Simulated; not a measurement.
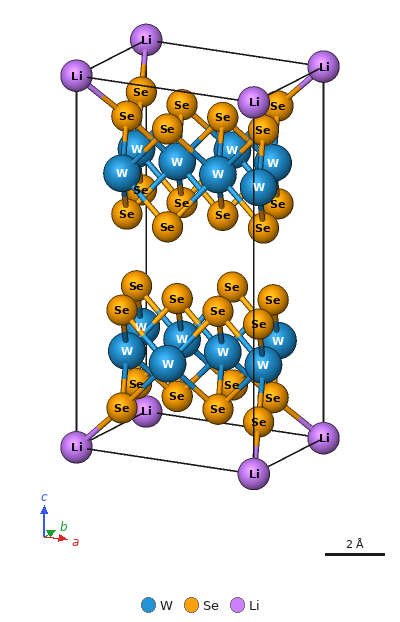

The input geometry (ball-and-stick view of the cell of the calculation, seen slightly off an axis). An atom can appear more than once, as a periodic image.

# Run report: LiW14Se28, geometry relaxation (part 1 of 4)

LiW14Se28 (defect cell, 43 atoms in the cell), computed with DFT PBE+D3(BJ), scalar-relativistic, plane waves, PAW, spin-polarised.

The structure derives from a Materials Project entry. It belongs to a series of runs on one base structure; here: Li interstitial, charge +0, atoms relaxed at the host's cell.

### Output
```
Engine: dft, x86_64-unknown-linux-gnu
Pseudopotentials: kind: paw
Pseudopotential: W, paw, valence charge 14, recommended cutoff 420 eV (normal), W.paw
Pseudopotential: Se, paw, valence charge 16, recommended cutoff 420 eV (normal), Se.paw
Pseudopotential: Li, paw, valence charge 3, recommended cutoff 420 eV (normal), Li.paw
Functional definition: PBE
  parameter kappa = 0.804
  parameter beta = 0.06672455060314922
  exchange = pbe_x(kappa = kappa, mu = beta*pi^2/3)
  correlation = pbe_c(beta = beta)
Crystal: 43 atoms, lattice volume = 833.851 Å³
Basis set: ecut = 420 eV, 16321 PW (Γ), exchange–correlation on 120×120×180 points (8 copies of the dense FFT grid, shifted against one another)
Bands: 389, of which v1, the nominal top of the filled ones, is band 324 counted from 1 (323 counted from 0)
Symmetry: 6 space group operations
Space group: P-3 (ITA 147), of the structure as read, at distance tolerance 9.4e-5 Å
Magnetic group: BNS 147.13 (UNI 1243), of the structure as read, at distance tolerance 9.4e-5 Å
k-points: 4 of 8
Non-local potential: W, projectors of the file, l = 0: 3, l = 1: 2, l = 2: 2, l = 3: 1
Non-local potential: Se, projectors of the file, l = 0: 2, l = 1: 2, l = 2: 3, l = 3: 1
Non-local potential: Li, projectors of the file, l = 0: 3, l = 1: 2, l = 2: 1
PAW form: soft (Blöchl's): semilocal exchange-correlation on the pseudo side does not see the compensation charge
PAW one-centre angular grid: W, 590 points (default); XC on 64 Gauss nodes
PAW one-centre angular grid: Se, 590 points (default); XC on 64 Gauss nodes
PAW one-centre angular grid: Li, 110 points (default); XC on 64 Gauss nodes
Initial density: superposition of atomic densities (chi_scale 0.1, normalization cell, long waves kept (reshape's long-wave potential 0.20 eV rms))
Starting moments: Σ|m| = 1.001 μB on 7 of 43 sites
Initial wavefunctions: pseudopotential atomic-orbital guess
Functional: x = pbe(κ = 0.804, μ = 0.2195149727645171), c = pbe(β = 0.06672455060314922)
iter 1 solved again at ethr=2.40e-3 eV; its pass at ethr=3.10e-3 eV (dr2=1.55e1 eV) is discarded
SCF iter   1: F=—  HF=-298768.020501 eV  |F-HF|=—  |Δ(HF+E_count)|=         —  Δρ=1.68e-2 (↑1.66e-2 ↓1.68e-2)  dr2=1.56e1  dr2_m=1.30e-2  M=0.248 μB ∫|m|=0.332 μB  β_m=0.30  ethr=2.40e-3  ⟨swp⟩=1.5  Hψ=14843  notcnv=0
Mixer restart at iter 1: flushing history
preconditioner: auto → Resta (q_TF=auto, 2.615 Å⁻¹)  ε∞=6.3  [insulator: Δε(μ)=0.013 eV  Ē_g=8.895 eV  σ=0.010 eV  W_gap=0.55  n_scr=262 (ndim 8)  ℏωp=20.5 eV  f_vac=0.012  D(μ)=25.13/eV (n_scr^D=182)  ε∞_Penn≈6.3]
spin=Collinear: Resta preconditioning applied to the charge; magnetization (m = ρ↑ − ρ↓) channel mixes plain (no charge-response kernel on spin).
SCF iter   2: F=—  HF=-298768.034492 eV  |F-HF|=—  |Δ(HF+E_count)|=   1.40e-2  Δρ=1.26e-2 (↑1.24e-2 ↓1.26e-2)  dr2=8.02e0  dr2_m=7.91e-3  M=0.152 μB ∫|m|=0.241 μB  β_m=0.65  ethr=2.40e-3  ⟨swp⟩=2.0  Hψ=3628  notcnv=0  defer=2
preconditioner: auto → Kerker (q_TF=auto, 2.615 Å⁻¹)  [metal: Δε(μ)=0.008 eV  Ē_g=8.872 eV  σ=0.010 eV  W_gap=0.43  n_scr=262 (ndim 8)  ℏωp=20.5 eV  f_vac=0.012  D(μ)=37.54/eV (n_scr^D=310)]
spin=Collinear: Kerker preconditioning applied to the charge; magnetization (m = ρ↑ − ρ↓) channel mixes plain (no charge-response kernel on spin).
SCF iter   3: F=—  HF=-298768.894406 eV  |F-HF|=—  |Δ(HF+E_count)|=   8.60e-1  Δρ=3.63e-3 (↑3.63e-3 ↓3.61e-3)  dr2=1.07e0  dr2_m=3.71e-4  M=0.028 μB ∫|m|=0.096 μB  β_m=0.65  ethr=1.24e-3  ⟨swp⟩=3.8  Hψ=5421  notcnv=0  defer=2
SCF iter   4: F=—  HF=-298768.815442 eV  |F-HF|=—  |Δ(HF+E_count)|=   7.90e-2  Δρ=1.55e-3 (↑1.55e-3 ↓1.53e-3)  dr2=2.33e-1  dr2_m=1.21e-4  M=0.044 μB ∫|m|=0.083 μB  β_m=0.83  ethr=1.65e-4  ⟨swp⟩=2.0  Hψ=3711  notcnv=0  defer=444
SCF iter   5: F=—  HF=-298768.781905 eV  |F-HF|=—  |Δ(HF+E_count)|=         —  Δρ=6.56e-4 (↑6.56e-4 ↓6.45e-4)  dr2=4.13e-2  dr2_m=3.15e-5  M=0.046 μB ∫|m|=0.050 μB  β_m=0.83  ethr=3.60e-5  ⟨swp⟩=2.0  Hψ=4187  notcnv=0  defer=444
preconditioner: auto → Resta (q_TF=auto, 2.615 Å⁻¹)  ε∞=6.4  [insulator: Δε(μ)=0.029 eV  Ē_g=8.796 eV  σ=0.010 eV  W_gap=0.52  n_scr=262 (ndim 8)  ℏωp=20.5 eV  f_vac=0.024  D(μ)=34.74/eV (n_scr^D=298)  ε∞_Penn≈6.4]
spin=Collinear: Resta preconditioning applied to the charge; magnetization (m = ρ↑ − ρ↓) channel mixes plain (no charge-response kernel on spin).
SCF iter   6: F=—  HF=-298768.789700 eV  |F-HF|=—  |Δ(HF+E_count)|=   7.80e-3  Δρ=3.81e-4 (↑3.75e-4 ↓3.81e-4)  dr2=8.50e-3  dr2_m=2.49e-6  M=0.052 μB ∫|m|=0.056 μB  β_m=0.86  ethr=6.38e-6  ⟨swp⟩=2.0  Hψ=5204  notcnv=0  defer=444
SCF iter   7: F=—  HF=-298768.792475 eV  |F-HF|=—  |Δ(HF+E_count)|=   2.78e-3  Δρ=2.64e-4 (↑2.64e-4 ↓2.63e-4)  dr2=7.00e-3  dr2_m=4.64e-7  M=0.052 μB ∫|m|=0.056 μB  β_m=0.78  ethr=1.31e-6  ⟨swp⟩=2.0  Hψ=5364  notcnv=0  defer=444
SCF iter   8: F=—  HF=-298768.792460 eV  |F-HF|=—  |Δ(HF+E_count)|=   1.53e-5  Δρ=1.12e-4 (↑1.11e-4 ↓1.12e-4)  dr2=1.21e-3  dr2_m=1.24e-7  M=0.054 μB ∫|m|=0.057 μB  β_m=0.73  ethr=1.08e-6  ⟨swp⟩=2.0  Hψ=3970  notcnv=0  defer=444
SCF iter   9: F=—  HF=-298768.792471 eV  |F-HF|=—  |Δ(HF+E_count)|=   1.12e-5  Δρ=5.56e-5 (↑5.56e-5 ↓5.38e-5)  dr2=2.14e-4  dr2_m=1.10e-7  M=0.054 μB ∫|m|=0.058 μB  β_m=0.67  ethr=1.87e-7  ⟨swp⟩=2.0  Hψ=3896  notcnv=0  defer=444
SCF iter  10: F=—  HF=-298768.792525 eV  |F-HF|=—  |Δ(HF+E_count)|=   5.42e-5  Δρ=2.07e-5 (↑2.02e-5 ↓2.07e-5)  dr2=1.81e-5  dr2_m=3.35e-8  M=0.055 μB ∫|m|=0.059 μB  β_m=0.78  ethr=3.31e-8  ⟨swp⟩=2.0  Hψ=3896  notcnv=0  defer=444
SCF iter  11: F=—  HF=-298768.792552 eV  |F-HF|=—  |Δ(HF+E_count)|=   2.70e-5  Δρ=1.13e-5 (↑1.13e-5 ↓1.04e-5)  dr2=7.62e-6  dr2_m=2.46e-8  M=0.055 μB ∫|m|=0.059 μB  β_m=0.88  ethr=2.79e-9  ⟨swp⟩=2.0  Hψ=5356  notcnv=0  defer=444
SCF iter  12: F=-298768.792558 eV  HF=-298768.792558 eV  |F-HF|=2.07e-7  |Δ(HF+E_count)|=   5.22e-6  Δρ=3.58e-6 (↑3.36e-6 ↓3.58e-6)  dr2=5.82e-7  dr2_m=1.04e-8  M=0.056 μB ∫|m|=0.060 μB  ethr=1.18e-9  ⟨swp⟩=7.9  Hψ=12071  notcnv=0
SCF 1 converged in 12 iterations: F = -298768.792558 eV  dr2 = 5.82e-7
  greatest PAW one-centre occupation: 1.000 electrons in one spin orbital (limit 2), on the Se atom at site 34 (counted from 0), in its partial waves of l = 2
relax step   1: F+E_penalty+E_count = -298768.79255784 eV  Δ(F+E_penalty+E_count) = +0.000e0 eV  max|allowed force component| = 4.639e-1 eV/Å  Δτ_max = 0.0000 Å  (12 SCF iters, dr2 threshold 1.56e-5 eV, accepted)
Initial density: handed on by an earlier stage of this run
Starting moments: Σ|m| = 1.001 μB on 7 of 43 sites; this step starts from the density that it was given
Initial wavefunctions: those handed on with the density
iter 1 solved again at ethr=1.56e-4 eV; its pass at ethr=3.10e-3 eV (dr2=1.01e0 eV) is discarded
SCF iter   1: F=—  HF=-298768.745361 eV  |F-HF|=—  |Δ(HF+E_count)|=         —  Δρ=6.44e-3 (↑6.44e-3 ↓6.13e-3)  dr2=1.01e0  dr2_m=2.23e-2  M=0.025 μB ∫|m|=0.055 μB  β_m=0.30  ethr=1.56e-4  ⟨swp⟩=1.0  Hψ=10798  notcnv=0  defer=396
preconditioner: auto → Resta (q_TF=auto, 2.615 Å⁻¹)  ε∞=6.4  [insulator: Δε(μ)=0.016 eV  Ē_g=8.774 eV  σ=0.010 eV  W_gap=0.72  n_scr=262 (ndim 8)  ℏωp=20.5 eV  f_vac=0.037  D(μ)=18.02/eV (n_scr^D=110)  ε∞_Penn≈6.4]
spin=Collinear: Resta preconditioning applied to the charge; magnetization (m = ρ↑ − ρ↓) channel mixes plain (no charge-response kernel on spin).
SCF iter   2: F=—  HF=-298768.687924 eV  |F-HF|=—  |Δ(HF+E_count)|=   5.74e-2  Δρ=4.62e-3 (↑4.62e-3 ↓4.41e-3)  dr2=3.84e-1  dr2_m=1.12e-2  M=0.038 μB ∫|m|=0.059 μB  β_m=0.59  ethr=1.56e-4  ⟨swp⟩=2.0  Hψ=3150  notcnv=0  defer=428
preconditioner: auto → Kerker (q_TF=auto, 2.615 Å⁻¹)  [metal: Δε(μ)=0.008 eV  Ē_g=8.767 eV  σ=0.010 eV  W_gap=0.40  n_scr=262 (ndim 8)  ℏωp=20.5 eV  f_vac=0.036  D(μ)=29.64/eV (n_scr^D=226)]
spin=Collinear: Kerker preconditioning applied to the charge; magnetization (m = ρ↑ − ρ↓) channel mixes plain (no charge-response kernel on spin).
SCF iter   3: F=—  HF=-298768.663203 eV  |F-HF|=—  |Δ(HF+E_count)|=   2.47e-2  Δρ=1.24e-3 (↑1.24e-3 ↓1.22e-3)  dr2=7.29e-2  dr2_m=3.59e-4  M=0.027 μB ∫|m|=0.037 μB  β_m=0.75  ethr=5.93e-5  ⟨swp⟩=2.0  Hψ=3434  notcnv=0  defer=432
preconditioner: auto → Resta (q_TF=auto, 2.615 Å⁻¹)  ε∞=6.4  [insulator: Δε(μ)=0.013 eV  Ē_g=8.763 eV  σ=0.010 eV  W_gap=0.64  n_scr=262 (ndim 8)  ℏωp=20.5 eV  f_vac=0.036  D(μ)=20.39/eV (n_scr^D=122)  ε∞_Penn≈6.4]
spin=Collinear: Resta preconditioning applied to the charge; magnetization (m = ρ↑ − ρ↓) channel mixes plain (no charge-response kernel on spin).
SCF iter   4: F=—  HF=-298768.664769 eV  |F-HF|=—  |Δ(HF+E_count)|=   1.57e-3  Δρ=8.69e-4 (↑8.69e-4 ↓8.56e-4)  dr2=6.95e-2  dr2_m=1.30e-5  M=0.029 μB ∫|m|=0.033 μB  β_m=0.65  ethr=1.13e-5  ⟨swp⟩=2.8  Hψ=3758  notcnv=0  defer=432
SCF iter   5: F=—  HF=-298768.660001 eV  |F-HF|=—  |Δ(HF+E_count)|=   4.77e-3  Δρ=2.24e-4 (↑2.24e-4 ↓2.20e-4)  dr2=3.62e-3  dr2_m=9.10e-6  M=0.019 μB ∫|m|=0.023 μB  β_m=0.67  ethr=1.07e-5  ⟨swp⟩=2.0  Hψ=3236  notcnv=0  defer=432
SCF iter   6: F=—  HF=-298768.659906 eV  |F-HF|=—  |Δ(HF+E_count)|=   9.53e-5  Δρ=1.01e-4 (↑1.01e-4 ↓9.72e-5)  dr2=6.89e-4  dr2_m=1.80e-6  M=0.020 μB ∫|m|=0.022 μB  β_m=0.75  ethr=5.60e-7  ⟨swp⟩=2.0  Hψ=3582  notcnv=0  defer=432
SCF iter   7: F=—  HF=-298768.660033 eV  |F-HF|=—  |Δ(HF+E_count)|=   1.28e-4  Δρ=6.42e-5 (↑6.42e-5 ↓6.37e-5)  dr2=4.09e-4  dr2_m=1.02e-7  M=0.017 μB ∫|m|=0.020 μB  β_m=0.68  ethr=1.07e-7  ⟨swp⟩=2.0  Hψ=3904  notcnv=0  defer=432
SCF iter   8: F=—  HF=-298768.660031 eV  |F-HF|=—  |Δ(HF+E_count)|=   1.96e-6  Δρ=2.53e-5 (↑2.53e-5 ↓2.49e-5)  dr2=3.76e-5  dr2_m=1.20e-7  M=0.016 μB ∫|m|=0.018 μB  β_m=0.80  ethr=6.32e-8  ⟨swp⟩=2.0  Hψ=3544  notcnv=0  defer=432
SCF iter   9: F=-298768.660049 eV  HF=-298768.660052 eV  |F-HF|=2.40e-6  |Δ(HF+E_count)|=   2.02e-5  Δρ=9.35e-6 (↑9.35e-6 ↓8.83e-6)  dr2=5.92e-6  dr2_m=5.46e-8  M=0.014 μB ∫|m|=0.016 μB  ethr=2.08e-9  ⟨swp⟩=8.8  Hψ=12935  notcnv=0
the starting moments were not kept: the SCF closed with an absolute magnetisation of 1.5e-2 μB, where they sum to 1.001 μB in size (7 sites). That is at most 0.1 of that sum. Measured as dr2_m measures the in/out step, that magnetisation stands 4.8e-6 eV from none, at or under the dr2_threshold of 1.3e-5 eV: it is no larger than a step whose dr2_m would equal this threshold.
SCF 2 converged in 9 iterations: F = -298768.660049 eV  dr2 = 5.92e-6
[... from here on the iterations of each SCF are left out, up to the last one ...]
relax step   2: F+E_penalty+E_count = -298768.66004927 eV  Δ(F+E_penalty+E_count) = +1.325e-1 eV  max|allowed force component| = 2.977e-1 eV/Å  Δτ_max = 0.1481 Å  (9 SCF iters, dr2 threshold 1.34e-5 eV, rejected (line search))
[... from here on the SCF iterations and repeated set-up lines of each step are left out, up to the last step ...]
SCF 3 converged in 17 iterations: F = -298768.873779 eV  dr2 = 8.21e-10
relax step   3: F+E_penalty+E_count = -298768.87377878 eV  Δ(F+E_penalty+E_count) = -8.122e-2 eV  max|allowed force component| = 1.968e-1 eV/Å  Δτ_max = 0.0501 Å  (17 SCF iters, accepted)
SCF 4 converged in 9 iterations: F = -298768.888063 eV  dr2 = 4.07e-8
relax step   4: F+E_penalty+E_count = -298768.88806272 eV  Δ(F+E_penalty+E_count) = -1.428e-2 eV  max|allowed force component| = 9.842e-2 eV/Å  Δτ_max = 0.0316 Å  (9 SCF iters, accepted)
SCF 5 converged in 10 iterations: F = -298768.892115 eV  dr2 = 2.50e-8
relax step   5: F+E_penalty+E_count = -298768.89211529 eV  Δ(F+E_penalty+E_count) = -4.053e-3 eV  max|allowed force component| = 1.267e-1 eV/Å  Δτ_max = 0.0373 Å  (10 SCF iters, accepted)
SCF iter   1: F=—  HF=-298768.902272 eV  |F-HF|=—  |Δ(HF+E_count)|=         —  Δρ=6.00e-4 (↑6.00e-4 ↓5.73e-4)  dr2=8.93e-3  dr2_m=2.30e-4  M=-0.000 μB ∫|m|=0.003 μB  β_m=0.65  ethr=1.31e-5  ⟨swp⟩=3.0  Hψ=4908  notcnv=0  defer=434
preconditioner: auto → Resta (q_TF=auto, 2.615 Å⁻¹)  ε∞=6.4  [insulator: Δε(μ)=0.030 eV  Ē_g=8.786 eV  σ=0.010 eV  W_gap=0.96  n_scr=262 (ndim 8)  ℏωp=20.5 eV  f_vac=0.026  D(μ)=6.46/eV (n_scr^D=22)  ε∞_Penn≈6.4]
spin=Collinear: Resta preconditioning applied to the charge; magnetization (m = ρ↑ − ρ↓) channel mixes plain (no charge-response kernel on spin).
SCF iter   2: F=—  HF=-298768.901918 eV  |F-HF|=—  |Δ(HF+E_count)|=   3.53e-4  Δρ=2.54e-4 (↑2.54e-4 ↓2.45e-4)  dr2=1.83e-3  dr2_m=3.16e-5  M=-0.000 μB ∫|m|=0.001 μB  β_m=0.58  ethr=1.38e-6  ⟨swp⟩=1.2  Hψ=3618  notcnv=0  defer=434
SCF iter   3: F=—  HF=-298768.901904 eV  |F-HF|=—  |Δ(HF+E_count)|=   1.40e-5  Δρ=1.41e-4 (↑1.41e-4 ↓1.39e-4)  dr2=5.46e-4  dr2_m=6.84e-6  M=-0.000 μB ∫|m|=0.001 μB  β_m=0.69  ethr=2.83e-7  ⟨swp⟩=2.0  Hψ=3532  notcnv=0  defer=434
SCF iter   4: F=—  HF=-298768.901930 eV  |F-HF|=—  |Δ(HF+E_count)|=   2.56e-5  Δρ=4.80e-5 (↑4.80e-5 ↓4.80e-5)  dr2=1.76e-4  dr2_m=1.68e-8  M=0.000 μB ∫|m|=0.000 μB  β_m=0.63  ethr=8.45e-8  ⟨swp⟩=2.0  Hψ=3780  notcnv=0  defer=434
SCF iter   5: F=—  HF=-298768.901919 eV  |F-HF|=—  |Δ(HF+E_count)|=   1.13e-5  Δρ=1.63e-5 (↑1.63e-5 ↓1.56e-5)  dr2=1.32e-5  dr2_m=7.16e-8  M=0.000 μB ∫|m|=0.000 μB  β_m=0.77  ethr=2.71e-8  ⟨swp⟩=2.0  Hψ=3184  notcnv=0  defer=434
SCF iter   6: F=—  HF=-298768.901920 eV  |F-HF|=—  |Δ(HF+E_count)|=   1.38e-6  Δρ=4.63e-6 (↑4.63e-6 ↓4.61e-6)  dr2=1.57e-6  dr2_m=7.73e-10  M=0.000 μB ∫|m|=0.000 μB  β_m=0.73  ethr=2.03e-9  ⟨swp⟩=2.0  Hψ=5256  notcnv=0  defer=434
SCF iter   7: F=—  HF=-298768.901920 eV  |F-HF|=—  |Δ(HF+E_count)|=   2.50e-7  Δρ=2.48e-6 (↑2.48e-6 ↓2.47e-6)  dr2=3.87e-7  dr2_m=3.92e-11  M=0.000 μB ∫|m|=0.000 μB  β_m=0.86  ethr=2.43e-10  ⟨swp⟩=2.0  Hψ=5248  notcnv=0  defer=434
SCF iter   8: F=—  HF=-298768.901921 eV  |F-HF|=—  |Δ(HF+E_count)|=   3.09e-7  Δρ=1.74e-6 (↑1.74e-6 ↓1.74e-6)  dr2=3.00e-7  dr2_m=3.06e-12  M=0.000 μB ∫|m|=0.000 μB  β_m=0.75  ethr=5.99e-11  ⟨swp⟩=2.0  Hψ=5182  notcnv=0  defer=434
SCF iter   9: F=-298768.901921 eV  HF=-298768.901921 eV  |F-HF|=2.40e-8  |Δ(HF+E_count)|=  8.15e-10  Δρ=7.18e-7 (↑7.18e-7 ↓7.17e-7)  dr2=4.21e-8  dr2_m=1.77e-11  M=0.000 μB ∫|m|=0.000 μB  ethr=1.55e-11  ⟨swp⟩=8.8  Hψ=13167  notcnv=0
the starting moments were not kept: the SCF closed with an absolute magnetisation of 1.3e-6 μB, where they sum to 1.001 μB in size (7 sites). That is at most 0.1 of that sum. Measured as dr2_m measures the in/out step, that magnetisation stands 2.8e-14 eV from none, at or under the dr2_threshold of 1.0e-7 eV: it is no larger than a step whose dr2_m would equal this threshold.
SCF 6 converged in 9 iterations: F = -298768.901921 eV  dr2 = 4.21e-8
  greatest PAW one-centre occupation: 1.000 electrons in one spin orbital (limit 2), on the Se atom at site 40 (counted from 0), in its partial waves of l = 2
relax step   6: F+E_penalty+E_count = -298768.90192065 eV  Δ(F+E_penalty+E_count) = -9.805e-3 eV  max|allowed force component| = 1.947e-2 eV/Å  Δτ_max = 0.0161 Å  (9 SCF iters, accepted)
```

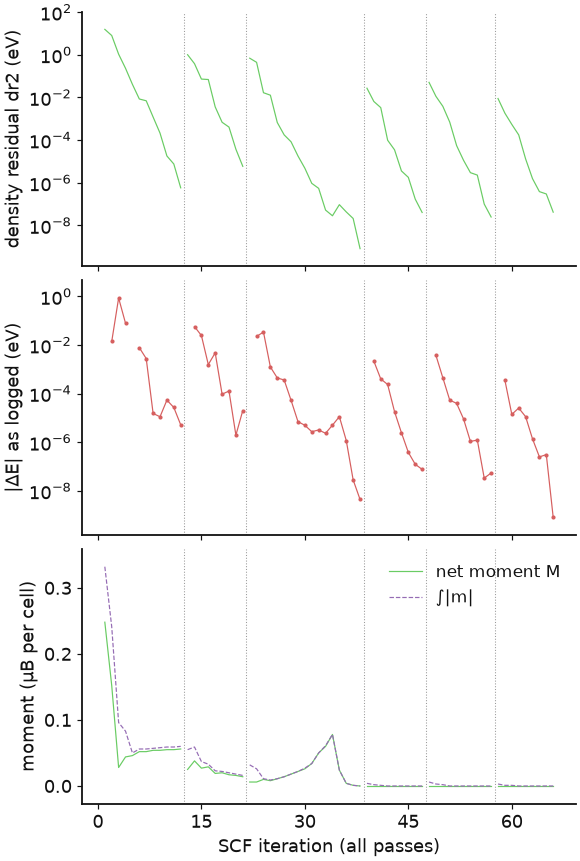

Convergence of the self-consistent field: density residual dr2, size of the energy change and magnetic moment against the SCF iteration. The dotted lines part the SCF passes of the relaxation: geometry steps, rejected trials and re-solves on a re-selected basis. The 6 passes take 9 to 17 iterations each, 66 in all. The net moment goes from 0.2 to 0.0 μB per cell, and ∫|m| falls to zero.

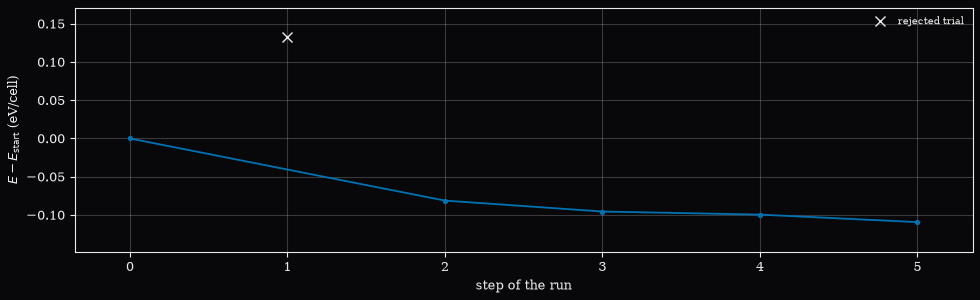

Progress of the relaxation, step by step (the first geometry is step 0 here and step 1 in the log).

Timing: the PBE+D3(BJ) relaxation behind this (43 atoms in its input) took 7.3 min of wall time on 4 threads of AMD EPYC 7B13 (Zen 3), with a peak memory of 6 GiB. The command was `dft run input.yaml --threads 4 --pin off --max-ram 10240MiB --backend cpu --events-out ev --progress --plain --runs-dir out`. The machine was shared, and the program was a development build.
